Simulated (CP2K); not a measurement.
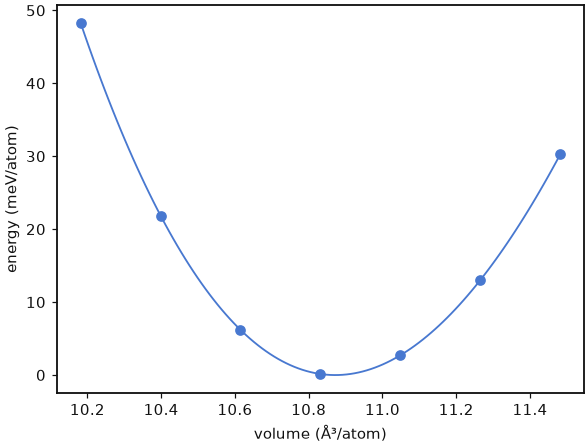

The plot gives the computed energy against volume.

Method: DFT in Gaussian orbitals with a plane-wave density, no spin polarisation; energies at scaled volumes of the given cell, shape and fractions fixed, counted from the fit's minimum, third-order Birch-Murnaghan fit (CP2K 2026.2). Level: PBE.

For which of these solids was it computed?
A. LiPb, R-3m (No. 166)
B. BIr, P-6m2 (No. 187)
C. IrRu, R-3m (No. 166)

Answer. B, BIr: energy from 0.14 meV/atom to 48.21 meV/atom, V0 10.87 Å³/atom, B0 313 GPa. The others give: IrRu, energy from 0.19 meV/atom to 96.59 meV/atom, V0 14.16 Å³/atom, B0 332 GPa; LiPb, energy from 0.02 meV/atom to 27.27 meV/atom, V0 23.16 Å³/atom, B0 32.4 GPa.

For BIr, limits of the calculation: shape and atomic fractions are frozen while scaling, which makes layered, chain and framework solids too stiff.

For IrRu, limits of the calculation: shape and atomic fractions are frozen while scaling, which makes layered, chain and framework solids too stiff.

For LiPb, limits of the calculation: spin-orbit coupling left out, heavy elements; shape and atomic fractions are frozen while scaling, which makes layered, chain and framework solids too stiff.

Run times: 3 timed runs behind this (PBE equation of state; inputs of 2 atoms) took 2.3 to 28 min of wall time each, on one thread of Arm Neoverse V2 or Intel Xeon Platinum 8488C (Sapphire Rapids). The hosts were shared, so the times are rough.
